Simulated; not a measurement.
# AsNH₂ (singlet): PBE, BLYP, r2SCAN, B97M-V, PBE0, B3LYP, wB97M-V, B2PLYP over vertical spin and charge gaps, def2-QZVPP

Aim: run AsNH₂ (singlet) with these functionals over vertical spin and charge gaps, and hold them against the top wave-function level at the same points.

Method: def2-QZVPP, all electrons in the functionals, frozen cores in the correlation of double hybrids and RPA; program: unnamed code, Gaussian basis.

The runs, in order: PBE, BLYP, r2SCAN, B97M-V, PBE0, B3LYP, wB97M-V, B2PLYP, at charge 0, singlet; charge 0, triplet; charge 1, doublet.

6 further runs of the same task are left out: 6 set aside as unsound or not needed.

## (1) The geometry

The geometry is a PBE0/def2-TZVP stationary point (not a proven minimum). No spin-orbit coupling is included. The filled d shell of As may be among the frozen orbitals whatever the setting's name suggests; the logs give the count.

4 atoms, charge 0, spin multiplicity 1.

Atoms are counted from 1 here; the program's logs count them from 0.

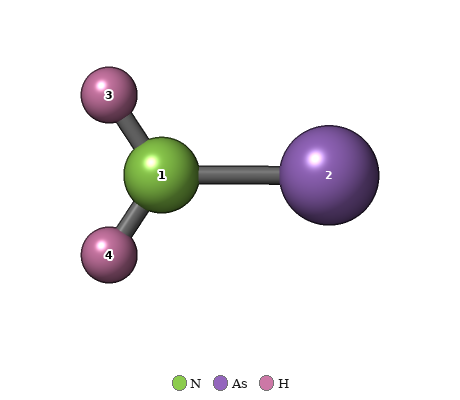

The geometry (nitrogen green, arsenic purple, hydrogen pink); atoms are numbered from 1 in the order of the file.

No dispersion term is added; B97M-V, wB97M-V hold VV10 nonlocal correlation. B3LYP takes the VWN-RPA correlation.

The geometry shown and the zero of energy belong to the point charge 0, singlet. The yardstick, RCCSD(T), and other wave-function levels (R restricted, U unrestricted, valence and pair active spaces) come from earlier runs.

## (2) PBE, charge 0, singlet

in.yaml

```yaml
crystal:
  periodic: [false, false, false]
  atoms:
    - {symbol: N, position_ang: [0.000000, 0.000000, 1.440194]}
    - {symbol: As, position_ang: [0.000000, 0.000000, -0.322890]}
    - {symbol: H, position_ang: [0.000000, 0.844705, 1.993720]}
    - {symbol: H, position_ang: [0.000000, -0.844705, 1.993720]}
basis:
  gaussian: {orbitals: "def2-QZVPP.json"}
magnetization: {spin_polarized: true, initial_magnetization: 0}
hamiltonian: {xc: {name: PBE}}
output: {orbitals: {seedname: orbitals}}
```

Started as:

```console
$ dft run in.yaml --threads 1 --pin off --events-out ev --progress --plain --max-ram 2393MiB
```

The program printed:

```text
Functional definition: PBE
  name "PBE"
  cite "Perdew, Burke & Ernzerhof, Phys. Rev. Lett. 77, 3865 (1996) doi:10.1103/PhysRevLett.77.3865"
  parent pbe
  parameter kappa = 0.804
  parameter beta = 0.06672455060314922
  exchange = pbe_x(kappa = kappa, mu = beta*pi^2/3)
  correlation = pbe_c(beta = beta)
790 factors; their error is unknown
mean field evaluation 1: about -62343.5394 eV, gradient 5.2e1 eV
mean field evaluation 2: about -62282.3254 eV, gradient 1.1e2 eV
mean field evaluation 4: about -62353.5279 eV, gradient 8.2e0 eV
mean field evaluation 8: about -62353.7694 eV, gradient 1.5e-1 eV
mean field evaluation 16: about -62353.7694 eV, gradient 1.9e-5 eV
mean field evaluation 32: about -62353.9203 eV, gradient 7.9e-6 eV
mean field evaluation 64: about -62351.8225 eV, gradient 1.7e0 eV
mean field -62353.92026065 eV, -2291.4643045739 hartree, gradient 7.9e-6 eV, S^2 0.650970; 11 other end points of the search recorded, 0 dependent functions left out
reference -62353.92029128 eV, -2291.4643056994 hartree; 21, 21 occupied and 185, 185 virtual orbitals, 790 factors
Total energy: -62353.92029128 eV, -2291.4643056994 hartree
```

It took 30 s on 1 thread of Arm Neoverse V2, shared host; peak memory 0.44 GiB.

From the report: ⟨S²⟩ of the determinant 0.651 (pure singlet: 0.00). The determinant is far from a pure spin state, so its energy mixes those of several spin states (harmless only where they are near-degenerate, as at dissociation).

## (3) PBE, charge 0, triplet

in.yaml: that of step 2 with these lines changed.

```diff
@@ -9,3 +9,3 @@
   gaussian: {orbitals: "def2-QZVPP.json"}
-magnetization: {spin_polarized: true, initial_magnetization: 0}
+magnetization: {spin_polarized: true, initial_magnetization: 2}
 hamiltonian: {xc: {name: PBE}}
```

Same command.

The program printed:

```text
Functional definition: PBE
  name "PBE"
  cite "Perdew, Burke & Ernzerhof, Phys. Rev. Lett. 77, 3865 (1996) doi:10.1103/PhysRevLett.77.3865"
  parent pbe
  parameter kappa = 0.804
  parameter beta = 0.06672455060314922
  exchange = pbe_x(kappa = kappa, mu = beta*pi^2/3)
  correlation = pbe_c(beta = beta)
790 factors; their error is unknown
mean field evaluation 1: about -62343.7563 eV, gradient 5.3e1 eV
mean field evaluation 2: about -62283.9985 eV, gradient 1.0e2 eV
mean field evaluation 4: about -62353.7147 eV, gradient 7.1e0 eV
mean field evaluation 8: about -62353.9039 eV, gradient 1.3e-1 eV
mean field evaluation 16: about -62353.9039 eV, gradient 1.5e-5 eV
mean field -62353.90390268 eV, -2291.4637034294 hartree, gradient 1.5e-5 eV, S^2 2.003252; 0 other end points of the search recorded, 0 dependent functions left out
reference -62353.90393555 eV, -2291.4637046372 hartree; 22, 20 occupied and 184, 186 virtual orbitals, 790 factors
Total energy: -62353.90393555 eV, -2291.4637046372 hartree
```

Run time: 5.5 s. Hardware: 1 thread of Arm Neoverse V2, shared host.

From the report: ⟨S²⟩ of the determinant 2.003 (pure triplet: 2.00).

From charge 0, singlet: +0.016 eV.

## (4) PBE, charge 1, doublet

in.yaml: that of step 3 with these lines changed.

```diff
@@ -9,3 +9,4 @@
   gaussian: {orbitals: "def2-QZVPP.json"}
-magnetization: {spin_polarized: true, initial_magnetization: 2}
+total_charge: 1
+magnetization: {spin_polarized: true, initial_magnetization: 1}
 hamiltonian: {xc: {name: PBE}}
```

The command is unchanged.

The program printed:

```text
Functional definition: PBE
  name "PBE"
  cite "Perdew, Burke & Ernzerhof, Phys. Rev. Lett. 77, 3865 (1996) doi:10.1103/PhysRevLett.77.3865"
  parent pbe
  parameter kappa = 0.804
  parameter beta = 0.06672455060314922
  exchange = pbe_x(kappa = kappa, mu = beta*pi^2/3)
  correlation = pbe_c(beta = beta)
790 factors; their error is unknown
mean field evaluation 1: about -62320.3526 eV, gradient 8.3e1 eV
mean field evaluation 2: about -62197.4095 eV, gradient 1.4e2 eV
mean field evaluation 4: about -62345.7612 eV, gradient 1.8e1 eV
mean field evaluation 8: about -62346.5648 eV, gradient 2.1e-1 eV
mean field evaluation 16: about -62346.5620 eV, gradient 4.4e-4 eV
mean field -62346.56204211 eV, -2291.1938950298 hartree, gradient 3.1e-5 eV, S^2 0.758248; 3 other end points of the search recorded, 0 dependent functions left out
reference -62346.56207672 eV, -2291.1938963019 hartree; 21, 20 occupied and 185, 186 virtual orbitals, 790 factors
Total energy: -62346.56207672 eV, -2291.1938963019 hartree
```

Wall time 12 s (1 thread of Arm Neoverse V2, shared host); peak memory 0.37 GiB.

From the report: ⟨S²⟩ of the determinant 0.758 (pure doublet: 0.75).

From charge 0, singlet: +7.358 eV.

## (5) BLYP, charge 0, singlet

in.yaml: that of step 4 with these lines changed.

```diff
@@ -9,5 +9,3 @@
   gaussian: {orbitals: "def2-QZVPP.json"}
-total_charge: 1
-magnetization: {spin_polarized: true, initial_magnetization: 1}
-hamiltonian: {xc: {name: PBE}}
-output: {orbitals: {seedname: orbitals}}
+magnetization: {spin_polarized: true, initial_magnetization: 0}
+hamiltonian: {xc: {name: BLYP}}
```

The command is unchanged.

The program printed, shortened:

```text
Functional definition: BLYP
  name "BLYP"
  cite "Becke, Phys. Rev. A 38, 3098 (1988) doi:10.1103/PhysRevA.38.3098"
  cite "Lee, Yang & Parr, Phys. Rev. B 37, 785 (1988) doi:10.1103/PhysRevB.37.785"
[...]
790 factors; their error is unknown
[...]
mean field -62365.89406702 eV, -2291.9043338416 hartree, gradient 1.3e-5 eV, S^2 0.600309; 10 other end points of the search recorded, 0 dependent functions left out
reference -62365.89431417 eV, -2291.9043429242 hartree; 21, 21 occupied and 185, 185 virtual orbitals, 790 factors
Total energy: -62365.89431417 eV, -2291.9043429242 hartree
```

It took 33 s on 1 thread of Arm Neoverse V2, shared host; peak memory 0.4 GiB.

From the report: ⟨S²⟩ of the determinant 0.600 (pure singlet: 0.00). The determinant is far from a pure spin state, so its energy mixes those of several spin states (harmless only where they are near-degenerate, as at dissociation).

## (6) BLYP, charge 0, triplet

in.yaml: that of step 5 with these lines changed.

```diff
@@ -9,3 +9,3 @@
   gaussian: {orbitals: "def2-QZVPP.json"}
-magnetization: {spin_polarized: true, initial_magnetization: 0}
+magnetization: {spin_polarized: true, initial_magnetization: 2}
 hamiltonian: {xc: {name: BLYP}}
```

Same command.

The program printed:

```text
Functional definition: BLYP
  name "BLYP"
  cite "Becke, Phys. Rev. A 38, 3098 (1988) doi:10.1103/PhysRevA.38.3098"
  cite "Lee, Yang & Parr, Phys. Rev. B 37, 785 (1988) doi:10.1103/PhysRevB.37.785"
  parameter beta = 0.0042
  parameter a = 0.04918
  parameter b = 0.132
  parameter c = 0.2533
  parameter d = 0.349
  exchange = b88_x(beta = beta)
  correlation = lyp_c(a = a, b = b, c = c, d = d)
790 factors; their error is unknown
mean field evaluation 1: about -62354.6353 eV, gradient 5.6e1 eV
mean field evaluation 2: about -62289.7679 eV, gradient 1.1e2 eV
mean field evaluation 4: about -62365.5635 eV, gradient 7.8e0 eV
mean field evaluation 8: about -62365.7940 eV, gradient 1.4e-1 eV
mean field evaluation 16: about -62365.7941 eV, gradient 1.8e-5 eV
mean field -62365.79407766 eV, -2291.9006593005 hartree, gradient 1.8e-5 eV, S^2 2.002574; 0 other end points of the search recorded, 0 dependent functions left out
reference -62365.79432892 eV, -2291.9006685340 hartree; 22, 20 occupied and 184, 186 virtual orbitals, 790 factors
Total energy: -62365.79432892 eV, -2291.9006685340 hartree
```

Run time: 6 s. Hardware: 1 thread of Arm Neoverse V2, shared host.

From the report: ⟨S²⟩ of the determinant 2.003 (pure triplet: 2.00).

From charge 0, singlet: +0.100 eV.

## (7) BLYP, charge 1, doublet

in.yaml: that of step 6 with these lines changed.

```diff
@@ -9,3 +9,4 @@
   gaussian: {orbitals: "def2-QZVPP.json"}
-magnetization: {spin_polarized: true, initial_magnetization: 2}
+total_charge: 1
+magnetization: {spin_polarized: true, initial_magnetization: 1}
 hamiltonian: {xc: {name: BLYP}}
```

Same command.

The program printed:

```text
Functional definition: BLYP
  name "BLYP"
  cite "Becke, Phys. Rev. A 38, 3098 (1988) doi:10.1103/PhysRevA.38.3098"
  cite "Lee, Yang & Parr, Phys. Rev. B 37, 785 (1988) doi:10.1103/PhysRevB.37.785"
  parameter beta = 0.0042
  parameter a = 0.04918
  parameter b = 0.132
  parameter c = 0.2533
  parameter d = 0.349
  exchange = b88_x(beta = beta)
  correlation = lyp_c(a = a, b = b, c = c, d = d)
790 factors; their error is unknown
mean field evaluation 1: about -62330.8310 eV, gradient 8.6e1 eV
mean field evaluation 2: about -62203.6191 eV, gradient 1.4e2 eV
mean field evaluation 4: about -62357.6717 eV, gradient 2.0e1 eV
mean field evaluation 8: about -62358.6376 eV, gradient 3.2e-1 eV
mean field evaluation 16: about -62358.6356 eV, gradient 3.3e-5 eV
mean field -62358.63555249 eV, -2291.6375883525 hartree, gradient 4.9e-5 eV, S^2 0.755097; 3 other end points of the search recorded, 0 dependent functions left out
reference -62358.63580851 eV, -2291.6375977612 hartree; 21, 20 occupied and 185, 186 virtual orbitals, 790 factors
Total energy: -62358.63580851 eV, -2291.6375977612 hartree
```

Run time: 15 s. Hardware: 1 thread of Arm Neoverse V2, shared host; peak memory 0.37 GiB.

From the report: ⟨S²⟩ of the determinant 0.755 (pure doublet: 0.75).

From charge 0, singlet: +7.259 eV.

## (8) r2SCAN, charge 0, singlet

in.yaml: that of step 7 with these lines changed.

```diff
@@ -9,4 +9,3 @@
   gaussian: {orbitals: "def2-QZVPP.json"}
-total_charge: 1
-magnetization: {spin_polarized: true, initial_magnetization: 1}
-hamiltonian: {xc: {name: BLYP}}
+magnetization: {spin_polarized: true, initial_magnetization: 0}
+hamiltonian: {xc: {name: r2SCAN}}
```

Same command.

The program printed, shortened:

```text
Functional definition: r2SCAN
  name "r2SCAN"
  cite "Furness, Kaplan, Ning, Perdew & Sun, J. Phys. Chem. Lett. 11, 8208 (2020) doi:10.1021/acs.jpclett.0c02405"
  cite "Furness, Kaplan, Ning, Perdew & Sun, J. Phys. Chem. Lett. 11, 9248 (2020) doi:10.1021/acs.jpclett.0c03077"
  parent r2scan
[...]
790 factors; their error is unknown
[...]
mean field -62363.62610850 eV, -2291.8209879034 hartree, gradient 7.7e-6 eV, S^2 0.774142; 8 other end points of the search recorded, 0 dependent functions left out
reference -62363.62612069 eV, -2291.8209883514 hartree; 21, 21 occupied and 185, 185 virtual orbitals, 790 factors
Total energy: -62363.62612069 eV, -2291.8209883514 hartree
```

Wall time 76 s (1 thread of Arm Neoverse V2, shared host); peak memory 0.52 GiB.

From the report: ⟨S²⟩ of the determinant 0.774 (pure singlet: 0.00). The determinant is far from a pure spin state, so its energy mixes those of several spin states (harmless only where they are near-degenerate, as at dissociation).

## (9) r2SCAN, charge 0, triplet

in.yaml: that of step 8 with these lines changed.

```diff
@@ -9,3 +9,3 @@
   gaussian: {orbitals: "def2-QZVPP.json"}
-magnetization: {spin_polarized: true, initial_magnetization: 0}
+magnetization: {spin_polarized: true, initial_magnetization: 2}
 hamiltonian: {xc: {name: r2SCAN}}
```

Launched as before.

The program printed:

```text
Functional definition: r2SCAN
  name "r2SCAN"
  cite "Furness, Kaplan, Ning, Perdew & Sun, J. Phys. Chem. Lett. 11, 8208 (2020) doi:10.1021/acs.jpclett.0c02405"
  cite "Furness, Kaplan, Ning, Perdew & Sun, J. Phys. Chem. Lett. 11, 9248 (2020) doi:10.1021/acs.jpclett.0c03077"
  parent r2scan
  parameter k0 = 0.174
  parameter k1 = 0.065
  parameter a1 = 4.9479
  exchange = r2scan_x(k0 = k0, k1 = k1, a1 = a1)
  correlation = r2scan_c
790 factors; their error is unknown
mean field evaluation 1: about -62355.3517 eV, gradient 4.8e1 eV
mean field evaluation 2: about -62322.6236 eV, gradient 8.8e1 eV
mean field evaluation 4: about -62363.6360 eV, gradient 4.8e0 eV
mean field evaluation 8: about -62363.6910 eV, gradient 1.4e-1 eV
mean field evaluation 16: about -62363.6911 eV, gradient 3.6e-5 eV
mean field -62363.69108127 eV, -2291.8233756087 hartree, gradient 3.6e-5 eV, S^2 2.008635; 0 other end points of the search recorded, 0 dependent functions left out
reference -62363.69109358 eV, -2291.8233760609 hartree; 22, 20 occupied and 184, 186 virtual orbitals, 790 factors
Total energy: -62363.69109358 eV, -2291.8233760609 hartree
```

Run time: 13 s. Hardware: 1 thread of Arm Neoverse V2, shared host; peak memory 0.27 GiB.

From the report: ⟨S²⟩ of the determinant 2.009 (pure triplet: 2.00).

From charge 0, singlet: -0.065 eV.

## (10) r2SCAN, charge 1, doublet

in.yaml: that of step 9 with these lines changed.

```diff
@@ -9,3 +9,4 @@
   gaussian: {orbitals: "def2-QZVPP.json"}
-magnetization: {spin_polarized: true, initial_magnetization: 2}
+total_charge: 1
+magnetization: {spin_polarized: true, initial_magnetization: 1}
 hamiltonian: {xc: {name: r2SCAN}}
```

The command is unchanged.

The program printed, shortened:

```text
Functional definition: r2SCAN
  name "r2SCAN"
  cite "Furness, Kaplan, Ning, Perdew & Sun, J. Phys. Chem. Lett. 11, 8208 (2020) doi:10.1021/acs.jpclett.0c02405"
  cite "Furness, Kaplan, Ning, Perdew & Sun, J. Phys. Chem. Lett. 11, 9248 (2020) doi:10.1021/acs.jpclett.0c03077"
  parent r2scan
[...]
790 factors; their error is unknown
[...]
mean field -62356.15806804 eV, -2291.5465424783 hartree, gradient 2.4e-5 eV, S^2 0.763359; 5 other end points of the search recorded, 0 dependent functions left out
reference -62356.15808043 eV, -2291.5465429339 hartree; 21, 20 occupied and 185, 186 virtual orbitals, 790 factors
Total energy: -62356.15808043 eV, -2291.5465429339 hartree
```

Wall time 31 s (1 thread of Arm Neoverse V2, shared host); peak memory 0.42 GiB.

From the report: ⟨S²⟩ of the determinant 0.763 (pure doublet: 0.75).

From charge 0, singlet: +7.468 eV.

## (11) B97M-V, charge 0, singlet

in.yaml: that of step 10 with these lines changed.

```diff
@@ -9,4 +9,3 @@
   gaussian: {orbitals: "def2-QZVPP.json"}
-total_charge: 1
-magnetization: {spin_polarized: true, initial_magnetization: 1}
-hamiltonian: {xc: {name: r2SCAN}}
+magnetization: {spin_polarized: true, initial_magnetization: 0}
+hamiltonian: {xc: {name: B97M-V}}
```

The command is unchanged.

The program printed, shortened:

```text
Functional definition: B97M-V
  name "B97M-V"
  cite "Mardirossian & Head-Gordon, J. Chem. Phys. 142, 074111 (2015) doi:10.1063/1.4907719"
  cite "Becke, J. Chem. Phys. 107, 8554 (1997) doi:10.1063/1.475007"
  cite "Vydrov & Van Voorhis, J. Chem. Phys. 133, 244103 (2010) doi:10.1063/1.3521275"
  # Of w^i u^j: cxij and so on, Table III.
[...]
  gx(w, u) = cx00 + cx01*u + cx02*u^2 + (cx10 + cx11*u)*w
  gss(w, u) = css00 + css02*u^2 + css10*w + (css32*w^3 + css42*w^4)*u^2
  gos(w, u) = cos00 + cos01*u + cos03*u^3 + cos10*w + cos32*w^3*u^2
[...]
      + integral(e_c_pw_mod_opposite_spin*gos(b97_w_opposite, b97_u_opposite)) + vv10(b, c)
790 factors; their error is unknown
[...]
mean field -62353.08400471 eV, -2291.4335727348 hartree, gradient 2.3e-5 eV, S^2 0.652480; 8 other end points of the search recorded, 0 dependent functions left out
reference -62353.08405040 eV, -2291.4335744139 hartree; 21, 21 occupied and 185, 185 virtual orbitals, 790 factors
Total energy: -62353.08405040 eV, -2291.4335744139 hartree
```

Run time: 94 s. Hardware: 1 thread of Arm Neoverse V2, shared host; peak memory 0.56 GiB.

From the report: ⟨S²⟩ of the determinant 0.652 (pure singlet: 0.00). The determinant is far from a pure spin state, so its energy mixes those of several spin states (harmless only where they are near-degenerate, as at dissociation).

## (12) B97M-V, charge 0, triplet

in.yaml: that of step 11 with these lines changed.

```diff
@@ -9,3 +9,3 @@
   gaussian: {orbitals: "def2-QZVPP.json"}
-magnetization: {spin_polarized: true, initial_magnetization: 0}
+magnetization: {spin_polarized: true, initial_magnetization: 2}
 hamiltonian: {xc: {name: B97M-V}}
```

Same command.

The program printed, shortened:

```text
Functional definition: B97M-V
  name "B97M-V"
  cite "Mardirossian & Head-Gordon, J. Chem. Phys. 142, 074111 (2015) doi:10.1063/1.4907719"
  cite "Becke, J. Chem. Phys. 107, 8554 (1997) doi:10.1063/1.475007"
  cite "Vydrov & Van Voorhis, J. Chem. Phys. 133, 244103 (2010) doi:10.1063/1.3521275"
  # Of w^i u^j: cxij and so on, Table III.
[...]
  gx(w, u) = cx00 + cx01*u + cx02*u^2 + (cx10 + cx11*u)*w
  gss(w, u) = css00 + css02*u^2 + css10*w + (css32*w^3 + css42*w^4)*u^2
  gos(w, u) = cos00 + cos01*u + cos03*u^3 + cos10*w + cos32*w^3*u^2
[...]
      + integral(e_c_pw_mod_opposite_spin*gos(b97_w_opposite, b97_u_opposite)) + vv10(b, c)
790 factors; their error is unknown
[...]
mean field -62353.09164763 eV, -2291.4338536070 hartree, gradient 6.2e-5 eV, S^2 2.006484; 0 other end points of the search recorded, 0 dependent functions left out
reference -62353.09169625 eV, -2291.4338553937 hartree; 22, 20 occupied and 184, 186 virtual orbitals, 790 factors
Total energy: -62353.09169625 eV, -2291.4338553937 hartree
```

It took 24 s on 1 thread of Arm Neoverse V2, shared host; peak memory 0.32 GiB.

From the report: ⟨S²⟩ of the determinant 2.006 (pure triplet: 2.00).

From charge 0, singlet: -0.008 eV.

## (13) B97M-V, charge 1, doublet

in.yaml: that of step 12 with these lines changed.

```diff
@@ -9,3 +9,4 @@
   gaussian: {orbitals: "def2-QZVPP.json"}
-magnetization: {spin_polarized: true, initial_magnetization: 2}
+total_charge: 1
+magnetization: {spin_polarized: true, initial_magnetization: 1}
 hamiltonian: {xc: {name: B97M-V}}
```

Launched as before.

The program printed, shortened:

```text
Functional definition: B97M-V
  name "B97M-V"
  cite "Mardirossian & Head-Gordon, J. Chem. Phys. 142, 074111 (2015) doi:10.1063/1.4907719"
  cite "Becke, J. Chem. Phys. 107, 8554 (1997) doi:10.1063/1.475007"
  cite "Vydrov & Van Voorhis, J. Chem. Phys. 133, 244103 (2010) doi:10.1063/1.3521275"
  # Of w^i u^j: cxij and so on, Table III.
[...]
  gx(w, u) = cx00 + cx01*u + cx02*u^2 + (cx10 + cx11*u)*w
  gss(w, u) = css00 + css02*u^2 + css10*w + (css32*w^3 + css42*w^4)*u^2
  gos(w, u) = cos00 + cos01*u + cos03*u^3 + cos10*w + cos32*w^3*u^2
[...]
      + integral(e_c_pw_mod_opposite_spin*gos(b97_w_opposite, b97_u_opposite)) + vv10(b, c)
790 factors; their error is unknown
[...]
mean field -62345.67564031 eV, -2291.1613203646 hartree, gradient 5.0e-5 eV, S^2 0.761049; 3 other end points of the search recorded, 0 dependent functions left out
reference -62345.67568916 eV, -2291.1613221600 hartree; 21, 20 occupied and 185, 186 virtual orbitals, 790 factors
Total energy: -62345.67568916 eV, -2291.1613221600 hartree
```

Wall time 50 s (1 thread of Arm Neoverse V2, shared host); peak memory 0.48 GiB.

From the report: ⟨S²⟩ of the determinant 0.761 (pure doublet: 0.75).

From charge 0, singlet: +7.408 eV.

## (14) PBE0, charge 0, singlet

in.yaml: that of step 13 with these lines changed.

```diff
@@ -9,4 +9,4 @@
   gaussian: {orbitals: "def2-QZVPP.json"}
-total_charge: 1
-magnetization: {spin_polarized: true, initial_magnetization: 1}
-hamiltonian: {xc: {name: B97M-V}}
+magnetization: {spin_polarized: true, initial_magnetization: 0}
+hamiltonian: {xc: {name: PBE0}}
+output: {orbitals: {seedname: orbitals}}
```

Same command.

The program printed:

```text
Functional definition: PBE0
  name "PBE0"
  cite "Adamo & Barone, J. Chem. Phys. 110, 6158 (1999) doi:10.1063/1.478522"
  cite "Perdew, Burke & Ernzerhof, Phys. Rev. Lett. 77, 3865 (1996) doi:10.1103/PhysRevLett.77.3865"
  parent pbe
  parameter a = 0.25
  parameter kappa = 0.804
  parameter beta = 0.06672455060314922
  exchange = (1 - a)*pbe_x(kappa = kappa, mu = beta*pi^2/3) + a*exact_x
  correlation = pbe_c(beta = beta)
859 factors; their error is unknown
mean field evaluation 1: about -62348.9666 eV, gradient 4.1e1 eV
mean field evaluation 2: about -62321.3059 eV, gradient 7.9e1 eV
mean field evaluation 4: about -62355.2060 eV, gradient 4.1e0 eV
mean field evaluation 8: about -62355.2476 eV, gradient 1.5e-2 eV
mean field evaluation 16: about -62355.3880 eV, gradient 6.8e-5 eV
mean field evaluation 32: about -62355.2464 eV, gradient 2.2e-2 eV
mean field -62355.60418831 eV, -2291.5261877737 hartree, gradient 1.1e-5 eV, S^2 0.727438; 6 other end points of the search recorded, 0 dependent functions left out
reference -62355.60421133 eV, -2291.5261886199 hartree; 21, 21 occupied and 185, 185 virtual orbitals, 859 factors
Total energy: -62355.60421133 eV, -2291.5261886199 hartree
```

Run time: 31 s. Hardware: 1 thread of Arm Neoverse V2, shared host; peak memory 0.47 GiB.

From the report: ⟨S²⟩ of the determinant 0.727 (pure singlet: 0.00). The determinant is far from a pure spin state, so its energy mixes those of several spin states (harmless only where they are near-degenerate, as at dissociation).

(Continued in part 2 of 2.)
